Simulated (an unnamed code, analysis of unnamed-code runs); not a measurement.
# Preparing SrMgF4 (Cmc2_1) as a host crystal

Aim: the runs on the perfect crystal SrMgF4 (Cmc2_1) that a defect calculation needs first.

Method: plane-wave PAW DFT, PBEsol; relaxation of the host's cell and atoms, in the first sound run; inputs show where later runs differ, in the unnamed code.

### 1. Set-up

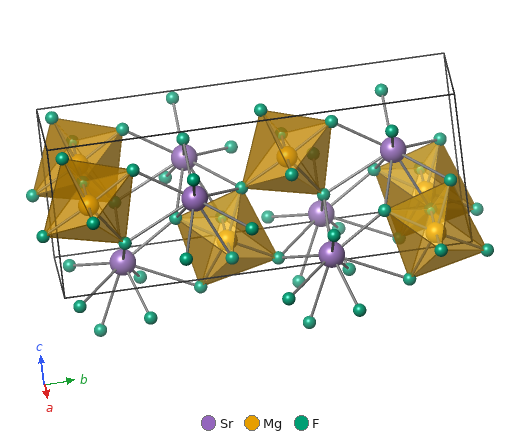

The cell as given, from a free direction (strontium purple, magnesium orange, fluorine teal). This picture shows the conventional cell, with its axes. Some periodic images of atoms are drawn too.

### 2. Host cell relaxation

Cell and atoms are relaxed together, until forces and stress fall under their thresholds.

The input, cell/input.yaml:

```yaml
crystal:
  lattice:
    - [1.996781, -7.302694, 0.0]
    - [1.996781, 7.302694, 0.0]
    - [0.0, 0.0, 5.68747]
  atoms:
    - { symbol: Sr, position: [0.342545, 0.657455, 0.044602] }
    - { symbol: Sr, position: [0.657455, 0.342545, 0.544602] }
    - { symbol: Mg, position: [0.915507, 0.084493, 0.59536] }
    - { symbol: Mg, position: [0.084493, 0.915507, 0.09536] }
    - { symbol: F, position: [0.838274, 0.161726, 0.310155] }
    - { symbol: F, position: [0.161726, 0.838274, 0.810155] }
    - { symbol: F, position: [0.03426, 0.96574, 0.430518] }
    - { symbol: F, position: [0.96574, 0.03426, 0.930518] }
    - { symbol: F, position: [0.798017, 0.201983, 0.789067] }
    - { symbol: F, position: [0.201983, 0.798017, 0.289067] }
    - { symbol: F, position: [0.416116, 0.583884, 0.613279] }
    - { symbol: F, position: [0.583884, 0.416116, 0.113279] }
basis:
  ecutwfc: 420
  xc_grid: 2
hamiltonian:
  xc: pbesol
kpoints:
  mp_grid: { grid: [7, 7, 5] }
scf:
  occupations: { method: fixed }
  max_iter: 100
relax:
  f_tol: 0.005
  max_steps: 60
  cell: {}
output:
  forces: true
  stress: true
checkpoint:
  write: "../cell.run"
  compress: false
  write_wavefunctions: false
  write_every: 100000
```

On the command line:

```
> dft run input.yaml --threads 12 --pin off --max-ram 56524MiB --backend cuda --events-out ev --progress --plain --runs-dir out
```

Numbers of over 12 decimals in the logs are rounded to 6 here.

Log:

```text
Engine: dft, aarch64-unknown-linux-gnu
[...]
Pseudopotential: Sr, paw, valence charge 10, recommended cutoff 420 eV (normal), Sr.paw
Pseudopotential: Mg, paw, valence charge 10, recommended cutoff 420 eV (normal), Mg.paw
Pseudopotential: F, paw, valence charge 7, recommended cutoff 420 eV (normal), F.paw
Functional definition: PBEsol
[...]
Crystal: 12 atoms, lattice volume = 165.868 Å³
Basis set: ecut = 420 eV, 3253 PW (Γ), exchange–correlation on 108×108×80 points (8 copies of the dense FFT grid, shifted against one another)
Bands: 60, of which v1, the nominal top of the filled ones, is band 48 counted from 1 (47 counted from 0)
[...]
Space group: Cmc21 (ITA 36), of the structure as read, at distance tolerance 5.5e-5 Å
[...]
Crystal: 12 atoms, lattice volume = 159.158 Å³
Basis set: ecut = 420 eV, 3145 PW (Γ), exchange–correlation on 108×108×80 points (8 copies of the dense FFT grid, shifted against one another)
[...]
automatic band count: iteration 1 solves 56 bands in place of 60: the levels show a gap, and the empty bands left out lie too high to hold charge; the band table lists the bands solved (type scf.n_ext [...]
[...]
SCF 8 converged in 6 iterations: F = -17234.349970 eV  dr2 = 2.55e-11
[...]
relax step   9: F+E_penalty+E_count = -17234.35243100 eV  Δ(F+E_penalty+E_count) = -2.461e-3 eV  max|allowed force component| = 2.755e-3 eV/Å  Δτ_max = 0.0023 Å  P = +0.013 GPa  Ω = 159.496 Å³  energy [...]
[...]
SCF converged after 6 iterations
[...]
--- Stress (GPa, compression-positive) ---
       -0.001270       0.000000       0.000000
        0.000000      -0.007106      -0.000000
        0.000000      -0.000000       0.000178
  P = ⅓ Tr σ = -0.0027 GPa (-0.027 kbar)
--- Band table (eV; the first three rows and the last of 48) ---
[...]
--- Relaxed structure (8 steps of the walk, 7 accepted, 2 SCFs on fresh bases) ---
[...]
```

Elapsed: 6.3 s, on 1 × NVIDIA GB200 with 12 threads of Arm Neoverse V2, shared host; peak memory 1.1 GiB; 15 s of CPU time.

Relaxation path:

| step | energy less that of the first step (eV) | largest force component (eV/Å) | pressure (GPa) | volume (Å³) |
| --- | --- | --- | --- | --- |
| 1 | 0.0000 | 0.1400 | -3.28 | 165.87 |
| 3 | -0.1013 | 0.0582 | -0.20 | 159.99 |
| 5 | -0.1033 | 0.0435 | -0.01 | 160.04 |
| 7 | -0.1036 | 0.0020 | 0.01 | 160.03 |
| 9 | -0.0881 | 0.0028 | 0.01 | 159.50 |
| 10 | -0.0862 | 0.0028 | 0.00 | 159.50 |

The log counts 2 steps on a newly chosen plane-wave basis, not all of them marked here; energy and pressure can jump at such steps.

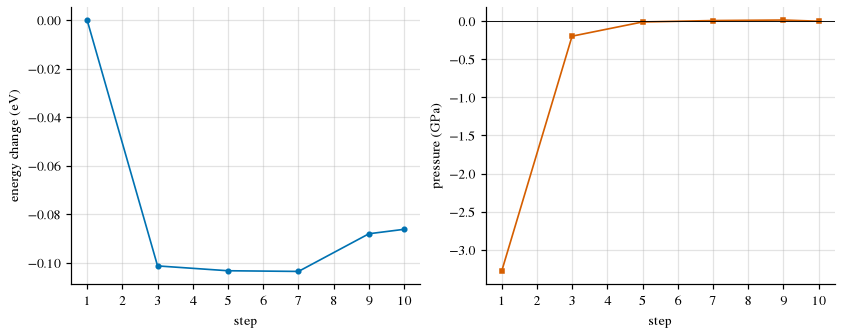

Energy and pressure along the relaxation.

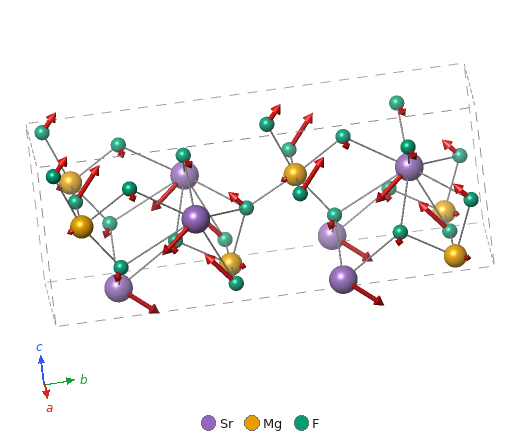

Displacements in the relaxation, exaggerated, measured against the changing cell; the longest in the cell stands for 0.05 Å. Some periodic images of atoms are drawn too.

| conventional cell, symmetrised | before | after | change |
| --- | --- | --- | --- |
| a (Å) | 3.994 | 3.930 | -1.6 % |
| b (Å) | 14.605 | 14.482 | -0.8 % |
| c (Å) | 5.687 | 5.605 | -1.4 % |
| volume (Å³/atom) | 13.82 | 13.29 | -3.8 % |

The atoms that moved most (Å, as changes of fractional coordinates times the final cell):

| atom | dx | dy | dz | length |
| --- | --- | --- | --- | --- |
| F12 | 0.000 | -0.028 | 0.036 | 0.046 |
| F11 | 0.000 | 0.028 | 0.036 | 0.046 |
| Sr1 | 0.000 | 0.034 | -0.030 | 0.045 |
| Sr2 | 0.000 | -0.034 | -0.030 | 0.045 |
| F7 | 0.000 | -0.014 | 0.018 | 0.023 |
| F8 | 0.000 | 0.014 | 0.018 | 0.023 |
| F6 | 0.000 | 0.005 | -0.011 | 0.012 |
| F5 | 0.000 | -0.005 | -0.011 | 0.012 |

This step gave:

- pressure: -0.002733 GPa

The relaxation ends with a largest force component of 0.0028 eV/Å and a pressure of 0.00 GPa.

### 3. Dielectric tensors of the host

The response to a uniform electric field gives the electronic dielectric tensor.

This step: plane-wave PAW DFPT, PBEsol; dielectric tensors, Born charges and zone-centre modes of the host (unnamed code).

The input, eps/input.yaml:

```yaml
crystal:
  lattice:
    - [1.9647712072, -7.2409939701, 0.0]
    - [1.9647712072, 7.2409939701, 0.0]
    - [0.0, 0.0, 5.6054445531]
  atoms:
    - { symbol: Sr, position: [0.3402191375, 0.6597808625, 0.0392823079] }
    - { symbol: Sr, position: [0.6597808625, 0.3402191375, 0.5392823079] }
    - { symbol: Mg, position: [0.9160135903, 0.0839864097, 0.5949253748] }
    - { symbol: Mg, position: [0.0839864097, 0.9160135903, 0.0949253748] }
    - { symbol: F, position: [0.8386163867, 0.1613836133, 0.3081683211] }
    - { symbol: F, position: [0.1613836133, 0.8386163867, 0.8081683211] }
    - { symbol: F, position: [0.0352468827, 0.9647531173, 0.4336430175] }
    - { symbol: F, position: [0.9647531173, 0.0352468827, 0.9336430175] }
    - { symbol: F, position: [0.7978655077, 0.2021344923, 0.7872277711] }
    - { symbol: F, position: [0.2021344923, 0.7978655077, 0.2872277711] }
    - { symbol: F, position: [0.4141715549, 0.5858284451, 0.6197342076] }
    - { symbol: F, position: [0.5858284451, 0.4141715549, 0.1197342076] }
basis:
  ecutwfc: 420
hamiltonian:
  xc: pbesol
kpoints:
  mp_grid: { grid: [6, 6, 5] }
scf:
  occupations: { method: fixed }
  max_iter: 100
phonons:
  method: dfpt
  dielectric: true
  rigid_motions: translations
```

Log:

```text
[...]
Crystal: 12 atoms, lattice volume = 159.496 Å³
Basis set: ecut = 420 eV, 3149 PW (Γ), exchange–correlation on 108×108×80 points (8 copies of the dense FFT grid, shifted against one another)
Bands: 60, of which v1, the nominal top of the filled ones, is band 48 counted from 1 (47 counted from 0)
[...]
k-points: 92 of 180 (irreducible under 1 space group operation, time reversal used)
[...]
SCF iter   1: F=—  HF=-17234.408576 eV  |F-HF|=—  |Δ(HF+E_count)|=         —  Δρ=1.41e-2  dr2=1.96e-1  ethr=1.77e-3  ⟨swp⟩=6.0  Hψ=22341  notcnv=0  defer=903
[...]
SCF iter   2: F=—  HF=-17234.350215 eV  |F-HF|=—  |Δ(HF+E_count)|=   5.84e-2  Δρ=2.30e-3  dr2=2.68e-3  ethr=2.04e-4  ⟨swp⟩=2.0  Hψ=9988  notcnv=0  defer=911
[...]
SCF iter   9: F=—  HF=-17234.350575 eV  |F-HF|=—  |Δ(HF+E_count)|=  2.58e-10  Δρ=6.88e-7  dr2=4.97e-10  ethr=1.57e-11  ⟨swp⟩=2.0  Hψ=8557  notcnv=0  defer=729
SCF iter  10: F=-17234.350575 eV  HF=-17234.350575 eV  |F-HF|=3.64e-11  |Δ(HF+E_count)|=  5.49e-10  Δρ=1.47e-7  dr2=3.10e-11  ethr=1.00e-12  ⟨swp⟩=17.2  Hψ=43636  notcnv=0
SCF 1 converged in 10 iterations: F = -17234.350575 eV  dr2 = 3.10e-11
[...]
SCF converged after 10 iterations
[...]
```

It took 21 s on 1 × NVIDIA GB200 with 12 threads; peak memory 3.9 GiB; 1.9 min of CPU time.

Electronic dielectric tensor:

```
2.24 0.00 0.00
0.00 2.16 0.00
0.00 0.00 2.21
```

Static dielectric tensor:

```
 7.57  0.00  0.00
 0.00 17.43  0.00
 0.00  0.00  8.17
```

The principal values of the electronic dielectric tensor are 2.16, 2.21 and 2.24. The principal values of the static dielectric tensor are 7.57, 8.17 and 17.43.

### 4. Primitive cell on a dense mesh

A dense mesh gives the host's converged energy, against which the supercell's sampling is tested.

This step: plane-wave PAW DFT, PBEsol; single point of the host's primitive cell on a dense mesh (unnamed code).

dense/input.yaml, as its differences from eps/input.yaml of step 3:

```diff
@@ -20,2 +20,3 @@
   ecutwfc: 420
+  xc_grid: 2
 hamiltonian:
@@ -23,9 +24,5 @@
 kpoints:
-  mp_grid: { grid: [6, 6, 5] }
+  mp_grid: { grid: [7, 7, 5] }
 scf:
-  occupations: { method: fixed }
-  max_iter: 100
-phonons:
-  method: dfpt
-  dielectric: true
-  rigid_motions: translations
+  occupations: { method: fermi_dirac, width: 0.01 }
+  max_iter: 80
```

Log:

```text
[...]
Crystal: 12 atoms, lattice volume = 159.496 Å³
Basis set: ecut = 420 eV, 3149 PW (Γ), exchange–correlation on 108×108×80 points (8 copies of the dense FFT grid, shifted against one another)
Bands: 60, of which v1, the nominal top of the filled ones, is band 48 counted from 1 (47 counted from 0)
[...]
k-points: 48 of 245 (time reversal used)
[...]
SCF iter   2: F=—  HF=-17234.350147 eV  |F-HF|=—  |Δ(HF+E_count)|=   5.04e-2  Δρ=1.79e-3  dr2=1.96e-3  ethr=1.83e-4  ⟨swp⟩=2.3  Hψ=5172  notcnv=0  defer=336
[...]
SCF iter   6: F=—  HF=-17234.350596 eV  |F-HF|=—  |Δ(HF+E_count)|=   1.16e-5  Δρ=2.28e-5  dr2=7.45e-7  ethr=1.19e-8  ⟨swp⟩=2.2  Hψ=4416  notcnv=0  defer=96
SCF iter   7: F=-17234.350597 eV  HF=-17234.350597 eV  |F-HF|=1.43e-8  |Δ(HF+E_count)|=   7.88e-7  Δρ=4.62e-6  dr2=3.26e-8  ethr=1.66e-10  ⟨swp⟩=3.0  Hψ=6853  notcnv=0
SCF 1 converged in 7 iterations: F = -17234.350597 eV  dr2 = 3.26e-8
[...]
SCF converged after 7 iterations
Free energy (F): -17234.350597 eV
[...]
Fermi energy:    6.386754 eV
[...]
```

Elapsed: 2.4 s, on 1 × NVIDIA GB200 with 12 threads; peak memory 1.1 GiB.

### 5. Self-consistent run

This step: plane-wave PAW DFT, PBEsol; single point of the defect-free supercell, a test of its k-points (unnamed code).

System of this step: SrMgF4 (Cmc2_1). The cell holds 216 atoms: 36 Sr, 36 Mg and 144 F. Cell: a = 11.789 Å, b = 16.816 Å, c = 15.006 Å, α = 90.0°, β = 105.2°, γ = 90.0°.

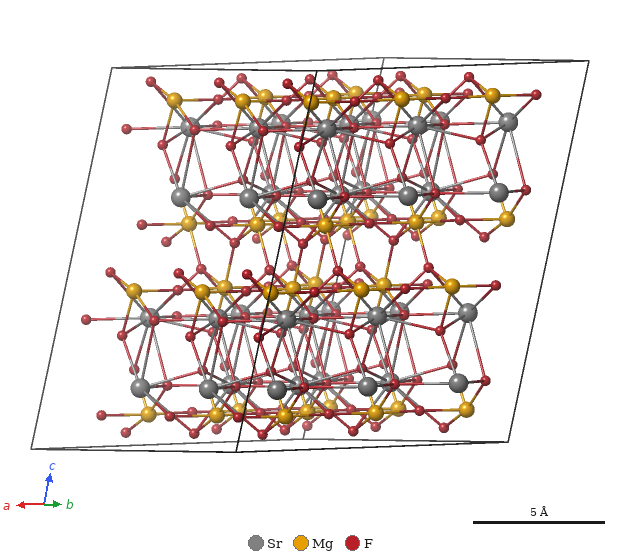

The cell of this step (strontium grey, magnesium orange, fluorine red).

The input, pristine.sampling/input.yaml:

```yaml
crystal:
  lattice:
    - [11.7886272435, 0.0, 0.0]
    - [0.0, 0.0, -16.8163336594]
    - [-3.9295424145, 14.4819879401, 0.0]
  atoms:
    - { symbol: Sr, position: [0.2199269542, 0.3202392307, 0.1597808625] }
    - { symbol: Sr, position: [0.1134063792, 0.153572564, 0.3402191375] }
    - { symbol: Mg, position: [0.0279954699, 0.1350248751, 0.0839864097] }
    - { symbol: Mg, position: [0.3053378634, 0.3016915417, 0.4160135903] }
    - { symbol: F, position: [0.0537945378, 0.2306105596, 0.1613836134] }
    - { symbol: F, position: [0.2795387956, 0.063943893, 0.3386163866] }
    - { symbol: F, position: [0.3215843724, 0.1887856608, 0.4647531172] }
    - { symbol: F, position: [0.0117489609, 0.0221189942, 0.0352468828] }
    - { symbol: F, position: [0.0673781641, 0.0709240763, 0.2021344924] }
    - { symbol: F, position: [0.2659551692, 0.237590743, 0.2978655077] }
    - { symbol: F, position: [0.1952761484, 0.1267552641, 0.0858284451] }
    - { symbol: F, position: [0.138057185, 0.2934219308, 0.4141715549] }
    - { symbol: Sr, position: [0.2199269542, 0.3202392307, 0.6597808625] }
    - { symbol: Sr, position: [0.1134063792, 0.153572564, 0.8402191375] }
    - { symbol: Mg, position: [0.0279954699, 0.1350248751, 0.5839864097] }
    - { symbol: Mg, position: [0.3053378634, 0.3016915417, 0.9160135903] }
    - { symbol: F, position: [0.0537945378, 0.2306105596, 0.6613836134] }
    - { symbol: F, position: [0.2795387956, 0.063943893, 0.8386163866] }
    - { symbol: F, position: [0.3215843724, 0.1887856608, 0.9647531172] }
    - { symbol: F, position: [0.0117489609, 0.0221189942, 0.5352468828] }
    - { symbol: F, position: [0.0673781641, 0.0709240763, 0.7021344924] }
    - { symbol: F, position: [0.2659551692, 0.237590743, 0.7978655077] }
    - { symbol: F, position: [0.1952761484, 0.1267552641, 0.5858284451] }
    - { symbol: F, position: [0.138057185, 0.2934219308, 0.9141715549] }
    - { symbol: Sr, position: [0.2199269542, 0.653572564, 0.1597808625] }
    - { symbol: Sr, position: [0.1134063792, 0.4869058974, 0.3402191375] }
    - { symbol: Mg, position: [0.0279954699, 0.4683582084, 0.0839864097] }
    - { symbol: Mg, position: [0.3053378634, 0.6350248751, 0.4160135903] }
    - { symbol: F, position: [0.0537945378, 0.563943893, 0.1613836134] }
    - { symbol: F, position: [0.2795387956, 0.3972772263, 0.3386163866] }
[... 180 atom lines left out ...]
    - { symbol: F, position: [0.9882510391, 0.8554523275, 0.9647531172] }
    - { symbol: F, position: [0.6784156276, 0.6887856608, 0.5352468828] }
    - { symbol: F, position: [0.7340448308, 0.737590743, 0.7021344924] }
    - { symbol: F, position: [0.9326218359, 0.9042574096, 0.7978655077] }
    - { symbol: F, position: [0.861942815, 0.7934219308, 0.5858284451] }
    - { symbol: F, position: [0.8047238516, 0.9600885975, 0.9141715549] }
basis:
  ecutwfc: 420
  xc_grid: 2
hamiltonian:
  xc: pbesol
kpoints:
  mp_grid: { grid: [1, 1, 1] }
scf:
  occupations: { method: fermi_dirac, width: 0.01 }
  max_iter: 80
```

Log:

```text
[...]
Crystal: 216 atoms, lattice volume = 2870.931 Å³
Basis set: ecut = 420 eV, 56191 PW (Γ), exchange–correlation on 160×240×216 points (8 copies of the dense FFT grid, shifted against one another)
Bands: 1080, of which v1, the nominal top of the filled ones, is band 864 counted from 1 (863 counted from 0)
[...]
k-points: 1
[...]
SCF iter   2: F=—  HF=-310218.301752 eV  |F-HF|=—  |Δ(HF+E_count)|=   9.71e-1  Δρ=2.11e-3  dr2=4.03e-2  ethr=1.96e-4  ⟨swp⟩=3.0  Hψ=1872  notcnv=0  defer=212
[...]
SCF iter   6: F=—  HF=-310218.312848 eV  |F-HF|=—  |Δ(HF+E_count)|=   4.67e-3  Δρ=1.70e-5  dr2=6.74e-6  ethr=8.40e-9  ⟨swp⟩=2.0  Hψ=1552  notcnv=0  defer=133
SCF iter   7: F=-310218.312857 eV  HF=-310218.312857 eV  |F-HF|=2.32e-7  |Δ(HF+E_count)|=   8.57e-6  Δρ=4.18e-6  dr2=5.01e-7  ethr=5.79e-11  ⟨swp⟩=3.0  Hψ=2589  notcnv=0
SCF 1 converged in 7 iterations: F = -310218.312857 eV  dr2 = 5.01e-7
[...]
SCF converged after 7 iterations
Free energy (F): -310218.312857 eV
[...]
Fermi energy:    6.358138 eV
[...]
```

Elapsed: 2.1 s, on 1 × NVIDIA GB200 with 12 threads; peak memory 1.5 GiB; 4.2 s of CPU time.

Numbers from this step:

| Quantity | Value |
| --- | --- |
| energy over dense mesh | -9.77e-6 eV/atom |

### 6. Defect free supercell relaxed from its symmetric sites

This cell, the one that will hold the defects, is built from the relaxed host. Its coarser k-points can move the atoms a little, so it is relaxed from the symmetric sites, as the reference for the test of stability.

This step: plane-wave PAW DFT, PBEsol; relaxation of the defect-free supercell from its symmetric sites (unnamed code).

pristine.symmetric/input.yaml, as its differences from pristine.sampling/input.yaml of step 5:

```diff
@@ -53 +53,12 @@
   max_iter: 80
+output:
+  forces: true
+relax:
+  f_tol: 0.01
+  max_steps: 60
+  escape_saddle: false
+checkpoint:
+  write: "../pristine.symmetric.run"
+  compress: false
+  write_wavefunctions: false
+  write_every: 100000
```

Log:

```text
[...]
Crystal: 216 atoms, lattice volume = 2870.931 Å³
Basis set: ecut = 420 eV, 56191 PW (Γ), exchange–correlation on 160×240×216 points (8 copies of the dense FFT grid, shifted against one another)
Bands: 1080, of which v1, the nominal top of the filled ones, is band 864 counted from 1 (863 counted from 0)
[...]
SCF 1 converged in 7 iterations: F = -310218.312857 eV  dr2 = 5.11e-7
[...]
relax step   1: F+E_penalty+E_count = -310218.31285736 eV  Δ(F+E_penalty+E_count) = +0.000e0 eV  max|allowed force component| = 2.803e-3 eV/Å  Δτ_max = 0.0000 Å  (7 SCF iters, dr2 threshold 2.50e-6 eV [...]
[...]
SCF iter   1: F=—  HF=-310218.312062 eV  |F-HF|=—  |Δ(HF+E_count)|=         —  Δρ=4.38e-6  dr2=5.12e-7  ethr=2.98e-11  ⟨swp⟩=1.0  Hψ=2683  notcnv=0  defer=212
[...]
SCF iter   2: F=—  HF=-310218.312857 eV  |F-HF|=—  |Δ(HF+E_count)|=   7.95e-4  Δρ=1.96e-6  dr2=1.73e-7  ethr=2.96e-11  ⟨swp⟩=2.0  Hψ=1732  notcnv=0  defer=212
[...]
SCF 2 converged in 3 iterations: F = -310218.312857 eV  dr2 = 5.81e-8
[...]
relax step   2: F+E_penalty+E_count = -310218.31285739 eV  Δ(F+E_penalty+E_count) = -2.357e-8 eV  max|allowed force component| = 2.792e-3 eV/Å  Δτ_max = 0.0000 Å  (3 SCF iters, accepted)
SCF converged after 3 iterations
[...]
```

It took 3.5 s on 1 × NVIDIA GB200 with 12 threads; peak memory 1.6 GiB; 6.5 s of CPU time.

Hardly anything moved in the relaxation; the energy changed by under 0.2 meV an atom.

(Part 1 of 2 ends here.)

[Logs are printed without paths, hosts, clocks, repeated set-up lines and the standing remarks that a program may print on its own settings, such as how far it seeks lower states.]

[Hosts, paths, dates, database ids (printed as entryN), source tags and the programs' standing remarks are cut or masked in the printed files.]

[Runs of the host that timed out are not shown.]

[For some hosts the program warned that the k-mesh of the response run may be too coarse for force constants and the static dielectric constant; such warnings are not always shown.]
